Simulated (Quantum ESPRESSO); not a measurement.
# CrB2: which magnetic order is lowest, part 2 of 2

Wanted: the moments of CrB2 and the energy of each order that was tried.

Quantum ESPRESSO 7.5; PBE; plane waves with GBRV 1.5 PBE potentials, no spin-orbit coupling.

So far, absolute magnetization (μB): step 2 (run 1 (ferro +)) 1.39.

## (4) Run 3 (antiferro q=(0,0,1/2) +−)

This order needs a doubled cell of 6 atoms.

pw.in reads:

```
&CONTROL
  calculation = 'scf'
  prefix = 'pwscf'
  outdir = './tmp'
  pseudo_dir = './pseudo'
  disk_io = 'nowf'
/
&SYSTEM
  ibrav = 0
  nat = 6
  ntyp = 3
  ecutwfc = 40
  ecutrho = 280
  nbnd = 29
  occupations = 'smearing'
  smearing = 'fd'
  degauss = 0.00734986
  nspin = 2
  starting_magnetization(1) = 0.1786
  starting_magnetization(2) = -0.1786
  starting_magnetization(3) = 0
/
&ELECTRONS
  conv_thr = 1.2d-08
  electron_maxstep = 150
  mixing_beta = 0.3
/
ATOMIC_SPECIES
Cr1    51.9961 cr_pbe_v1.5.uspp.F.UPF
Cr2    51.9961 cr_pbe_v1.5.uspp.F.UPF
B      10.8100 b_pbe_v1.4.uspp.F.UPF
CELL_PARAMETERS angstrom
   2.9700000000    0.0000000000    0.0000000000
  -1.4850000000    2.5720954492    0.0000000000
   0.0000000000    0.0000000000    6.1400000000
ATOMIC_POSITIONS crystal
Cr1     0.0000000000    0.0000000000    0.0000000000
Cr2     0.0000000000    0.0000000000    0.5000000000
B       0.3333333333    0.6666666667    0.2500000000
B       0.3333333333    0.6666666667    0.7500000000
B       0.6666666667    0.3333333333    0.2500000000
B       0.6666666667    0.3333333333    0.7500000000
K_POINTS automatic
10 10 5 0 0 0
```

Command:

```sh
> OMP_NUM_THREADS=1 mpirun -n 2 pw.x -nk 2 -in pw.in > pw.out
```

The program printed:

```text
     [... lines left out ...]
Program PWSCF v.7.5 starts
     [... lines left out ...]
     number of atoms/cell      =            6
     [... lines left out ...]
     number of electrons       =        40.00
     number of Kohn-Sham states=           29
     kinetic-energy cutoff     =      40.0000  Ry
     charge density cutoff     =     280.0000  Ry
     scf convergence threshold =      1.2E-08
     [... lines left out ...]
     24 Sym. Ops., with inversion, found
     [... lines left out ...]
     number of k points=    42  Fermi-Dirac smearing, width (Ry)=  0.0073
     [... lines left out ...]
     iteration # 16     ecut=    40.00 Ry     beta= 0.30
     [... lines left out ...]
     Magnetic moment per site  (integrated on atomic sphere of radius R)
     atom   1 (R=0.320)  charge= 11.8093  magn=  1.3694
     atom   2 (R=0.320)  charge= 11.8092  magn= -1.3691
     atom   3 (R=0.238)  charge=  1.3377  magn= -0.0000
     atom   4 (R=0.238)  charge=  1.3377  magn= -0.0000
     atom   5 (R=0.238)  charge=  1.3377  magn= -0.0000
     atom   6 (R=0.238)  charge=  1.3377  magn= -0.0000
     [... lines left out ...]
     the Fermi energy is    16.4550 ev
!    total energy              =    -376.71329586 Ry
     estimated scf accuracy    <       0.00000001 Ry
     smearing contrib. (-TS)   =      -0.01217852 Ry
     [... lines left out ...]
     total magnetization       =     0.00 Bohr mag/cell
     absolute magnetization    =     3.23 Bohr mag/cell
     convergence has been achieved in  16 iterations
```

The job ended after 37 s (2 MPI ranks of Arm Neoverse V2, shared host; peak memory 0.25 GiB).

Spin moment in the atom's sphere by atom:

```
atom  spin moment in the atom's sphere (μB)
 Cr1                                   1.37
 Cr2                                  -1.37
  B3                                   0.00
  B4                                   0.00
  B5                                   0.00
  B6                                   0.00
```

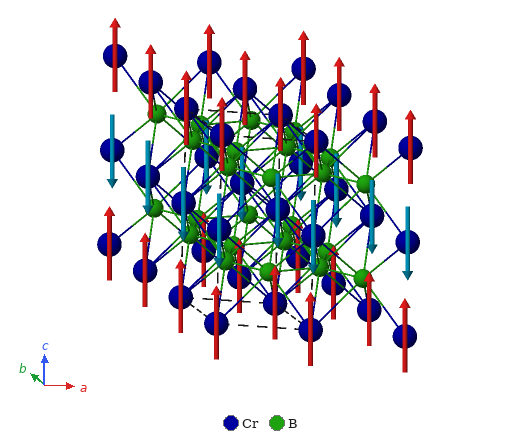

Spin moment in the atom's sphere as arrows, the longest 1.37 μB. Up and down stand for the sign. Arrows give size and sign along the axis of quantisation, drawn up and down the page. The two directions have two colours. 2×3×1 cells are drawn. Some periodic images of atoms are drawn too.

Numbers from this step:

- smearing term TS: 0.1657 eV
- magnetization: 0 μB
- absolute magnetization: 3.234 μB
- final state: antiferromagnetic

## (5) Run 4 (antiferro q=(0,1/2,1/2) +−)

This order needs a doubled cell of 6 atoms.

pw.in reads:

```
&CONTROL
  calculation = 'scf'
  prefix = 'pwscf'
  outdir = './tmp'
  pseudo_dir = './pseudo'
  disk_io = 'nowf'
/
&SYSTEM
  ibrav = 0
  nat = 6
  ntyp = 3
  ecutwfc = 40
  ecutrho = 280
  nbnd = 29
  occupations = 'smearing'
  smearing = 'fd'
  degauss = 0.00734986
  nspin = 2
  starting_magnetization(1) = 0.1786
  starting_magnetization(2) = -0.1786
  starting_magnetization(3) = 0
/
&ELECTRONS
  conv_thr = 1.2d-08
  electron_maxstep = 150
  mixing_beta = 0.3
/
ATOMIC_SPECIES
Cr1    51.9961 cr_pbe_v1.5.uspp.F.UPF
Cr2    51.9961 cr_pbe_v1.5.uspp.F.UPF
B      10.8100 b_pbe_v1.4.uspp.F.UPF
CELL_PARAMETERS angstrom
   2.9700000000    0.0000000000    0.0000000000
  -2.9700000000    5.1441908984    0.0000000000
  -1.4850000000    2.5720954492    3.0700000000
ATOMIC_POSITIONS crystal
Cr1     0.0000000000    0.0000000000    0.0000000000
Cr2     0.0000000000    0.5000000000    0.0000000000
B       0.3333333333    0.0833333333    0.5000000000
B       0.3333333333    0.5833333333    0.5000000000
B       0.6666666667    0.9166666666    0.5000000000
B       0.6666666667    0.4166666666    0.5000000000
K_POINTS automatic
10 5 10 0 0 0
```

The program printed:

```text
     [... lines left out ...]
Program PWSCF v.7.5 starts
     [... lines left out ...]
     number of atoms/cell      =            6
     [... lines left out ...]
     number of electrons       =        40.00
     number of Kohn-Sham states=           29
     kinetic-energy cutoff     =      40.0000  Ry
     charge density cutoff     =     280.0000  Ry
     scf convergence threshold =      1.2E-08
     [... lines left out ...]
      8 Sym. Ops., with inversion, found
     [... lines left out ...]
     number of k points=    93  Fermi-Dirac smearing, width (Ry)=  0.0073
     [... lines left out ...]
     iteration # 17     ecut=    40.00 Ry     beta= 0.30
     [... lines left out ...]
     Magnetic moment per site  (integrated on atomic sphere of radius R)
     atom   1 (R=0.320)  charge= 11.8097  magn=  1.3266
     atom   2 (R=0.320)  charge= 11.8097  magn= -1.3267
     atom   3 (R=0.238)  charge=  1.3353  magn=  0.0000
     atom   4 (R=0.238)  charge=  1.3353  magn= -0.0000
     atom   5 (R=0.238)  charge=  1.3353  magn=  0.0000
     atom   6 (R=0.238)  charge=  1.3353  magn= -0.0000
     [... lines left out ...]
     the Fermi energy is    16.5982 ev
!    total energy              =    -376.71420375 Ry
     estimated scf accuracy    <          2.7E-09 Ry
     smearing contrib. (-TS)   =      -0.00894783 Ry
     [... lines left out ...]
     total magnetization       =    -0.00 Bohr mag/cell
     absolute magnetization    =     3.09 Bohr mag/cell
     convergence has been achieved in  17 iterations
```

Elapsed: 1.8 min, on 2 MPI ranks; peak memory 0.3 GiB.

Read from the output:

```
smearing term TS       : 0.1217 eV
magnetization          : 0 μB
absolute magnetization : 3.093 μB
final state            : antiferromagnetic
largest moment         : 1.327 μB
```

## (6) Start 5: no spin polarisation

pw.in reads:

```
&CONTROL
  calculation = 'scf'
  prefix = 'pwscf'
  outdir = './tmp'
  pseudo_dir = './pseudo'
  disk_io = 'nowf'
/
&SYSTEM
  ibrav = 0
  nat = 3
  ntyp = 2
  ecutwfc = 40
  ecutrho = 280
  nbnd = 17
  occupations = 'smearing'
  smearing = 'fd'
  degauss = 0.00734986
/
&ELECTRONS
  conv_thr = 6d-09
  electron_maxstep = 150
  mixing_beta = 0.3
/
ATOMIC_SPECIES
Cr     51.9961 cr_pbe_v1.5.uspp.F.UPF
B      10.8100 b_pbe_v1.4.uspp.F.UPF
CELL_PARAMETERS angstrom
   2.9700000000    0.0000000000    0.0000000000
  -1.4850000000    2.5720954492    0.0000000000
   0.0000000000    0.0000000000    3.0700000000
ATOMIC_POSITIONS crystal
Cr      0.0000000000    0.0000000000    0.0000000000
B       0.3333333333    0.6666666667    0.5000000000
B       0.6666666667    0.3333333333    0.5000000000
K_POINTS automatic
10 10 10 0 0 0
```

The program printed:

```text
     [... lines left out ...]
Program PWSCF v.7.5 starts
     [... lines left out ...]
     number of atoms/cell      =            3
     [... lines left out ...]
     number of electrons       =        20.00
     number of Kohn-Sham states=           17
     kinetic-energy cutoff     =      40.0000  Ry
     charge density cutoff     =     280.0000  Ry
     scf convergence threshold =      6.0E-09
     [... lines left out ...]
     24 Sym. Ops., with inversion, found
     [... lines left out ...]
     number of k points=    84  Fermi-Dirac smearing, width (Ry)=  0.0073
     [... lines left out ...]
     iteration # 12     ecut=    40.00 Ry     beta= 0.30
     [... lines left out ...]
     the Fermi energy is    16.6309 ev
!    total energy              =    -188.35255275 Ry
     estimated scf accuracy    <          5.1E-10 Ry
     smearing contrib. (-TS)   =      -0.00656457 Ry
     [... lines left out ...]
     convergence has been achieved in  12 iterations
```

It took 7.5 s on 2 MPI ranks; peak memory 0.15 GiB.

Numbers from this step:

```yaml
smearing_term_ts: 0.08932 eV
final_state: non-magnetic (no spin polarisation)
```

## (7) An input with a fault

As a test, an input with a fault in it is run.

Edit pw.in of step 6 so:

```diff
@@ -13,3 +13,3 @@
   ecutrho = 280
-  nbnd = 17
+  nbnd = 18
   occupations = 'smearing'
@@ -17,2 +17,5 @@
   degauss = 0.00734986
+  nspin = 2
+  starting_magnetization(1) = 0.1786
+  starting_magnetization(2) = 0
 /
@@ -20,3 +23,3 @@
   conv_thr = 6d-09
-  electron_maxstep = 150
+  electron_maxstep = 50
   mixing_beta = 0.3
@@ -24,3 +27,3 @@
 ATOMIC_SPECIES
-Cr     51.9961 cr_pbe_v1.5.uspp.F.UPF
+Cr     51.9961 missing.upf
 B      10.8100 b_pbe_v1.4.uspp.F.UPF
```

The program printed:

```text
     [... lines left out ...]
Program PWSCF v.7.5 starts
     Error in routine readpp (1):
     file ./pseudo/missing.upf not found
 %%%%%%%%%%%%%%%%%%%%%%%%%%%%%%%%%%%%%%%%%%%%%%%%%%%%%%%%%%%%%%%%%%%%%%%%%%%%%%
     stopping ...
```

It took 0.5 s on 2 MPI ranks; peak memory 0.05 GiB.

The input was rejected at the start.

The program's message: “readpp (1): file ./pseudo/missing.upf not found”

The fault put into the input: a potential file that isn't there.

## (8) Energies of the orders

An order is kept where moments of 0.15 μB or more survive with the typed signs; meshes match where a doubled cell samples the same k points as the first cell.

Orders:

```
                     start        final state  typed order kept  energy over the lowest (meV a seeded atom)  largest site moment (μB)  net moment (μB a cell of the first run)  mesh matched  CPU time (s)
                   ferro +      ferromagnetic               yes                                       35.84                     1.224                                    1.286           yes         31.84
  antiferro q=(0,1/2,0) +-  antiferromagnetic               yes                                           0                     1.282                                        0           yes         171.5
  antiferro q=(0,0,1/2) +-  antiferromagnetic               yes                                       50.69                     1.369                                        0           yes         74.57
antiferro q=(0,1/2,1/2) +-  antiferromagnetic               yes                                       44.51                     1.327                                        0           yes         212.8
      no spin polarisation       non-magnetic                 -                                       106.4                         0                                        0           yes          14.8
```

## (9) Summary of results

```json
{
  "lowest state found": "antiferromagnetic (from antiferro q=(0,1/2,0) +-)",
  "largest site moment": "1.28 μB",
  "next state with moments": "ferromagnetic, 35.8 meV a seeded atom higher",
  "state without moments": "106 meV a seeded atom higher"
}
```

In words: The smearing terms TS of the orders run from 52 to 83 meV a seeded atom, so the differences would change at a smaller width: an order with a larger TS is lowered more by the smearing. Only these 5 starts were compared; other wavevectors, canted and longer-period orders were not. Energies are free energies at an electronic temperature of 1160 K, which lowers moments and differences where the moments are itinerant.

[Logs and program files are shortened in this print: banners, set-up blocks, solver, clock and traceback lines can be left out without a mark of their own.]

[Logs are printed without paths, hosts, clocks, repeated set-up lines and the standing remarks that a program may print on its own settings, such as how far it seeks lower states.]

[Hosts, paths, dates, database ids (printed as entryN), source tags and the programs' standing remarks are cut or masked in the printed files.]

[Where a cell is said to come from a database of computed structures, the database is the Materials Project.]
